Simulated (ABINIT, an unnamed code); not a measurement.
# Phonons of KF computed with the unnamed code and ABINIT

Carobbiite (KF, space group Fm3̄m, No. 225). All runs use LDA. The cells differ a little: a = 5.162 Å (unnamed code) and a = 5.158 Å (ABINIT).

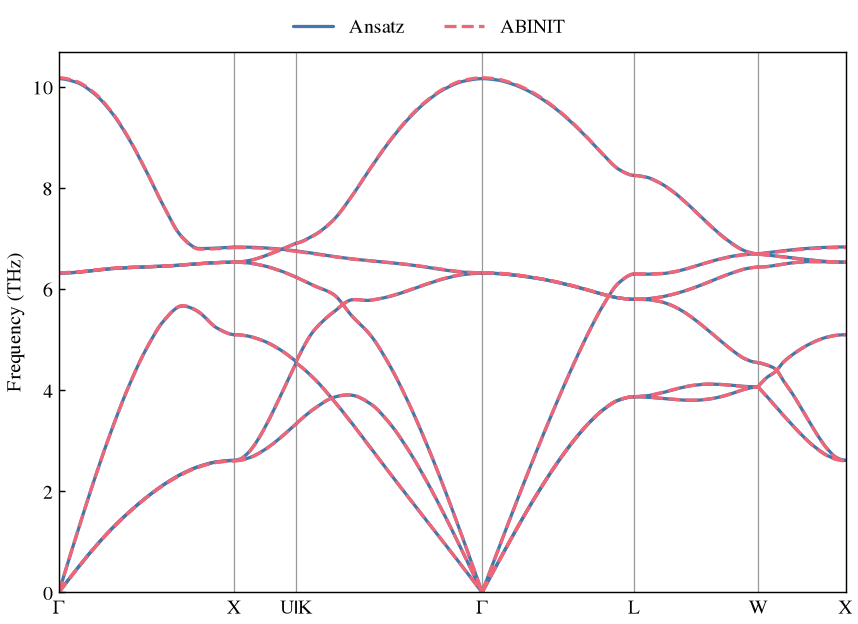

| branch at L | unnamed code (THz) | ABINIT (THz) |
| --- | --- | --- |
| 1 | 3.87 | 3.87 |
| 2 | 3.87 | 3.87 |
| 3 | 5.80 | 5.80 |
| 4 | 5.80 | 5.80 |
| 5 | 6.30 | 6.30 |
| 6 | 8.25 | 8.24 |

At the labelled points that lie on all the meshes, no frequency differs by more than 0.02 THz, or 0.2 % of the highest one. Besides the program, at least the pseudopotentials and the cutoffs differ between the runs.

Measured cost of this study's runs, whether or not they are used above (LDA, KF, 2 atoms, k-mesh 8×8×8), on shared hosts:

| program | run | cutoff | q-mesh | hardware | wall time |
| --- | --- | --- | --- | --- | --- |
| unnamed code | DFPT phonons | 420 eV | 4×4×4 | 4 threads of Intel Xeon Platinum 8488C (Sapphire Rapids) | 47 s |

Each time is that of one step. Some steps read the files of earlier runs, which need not all be listed here.
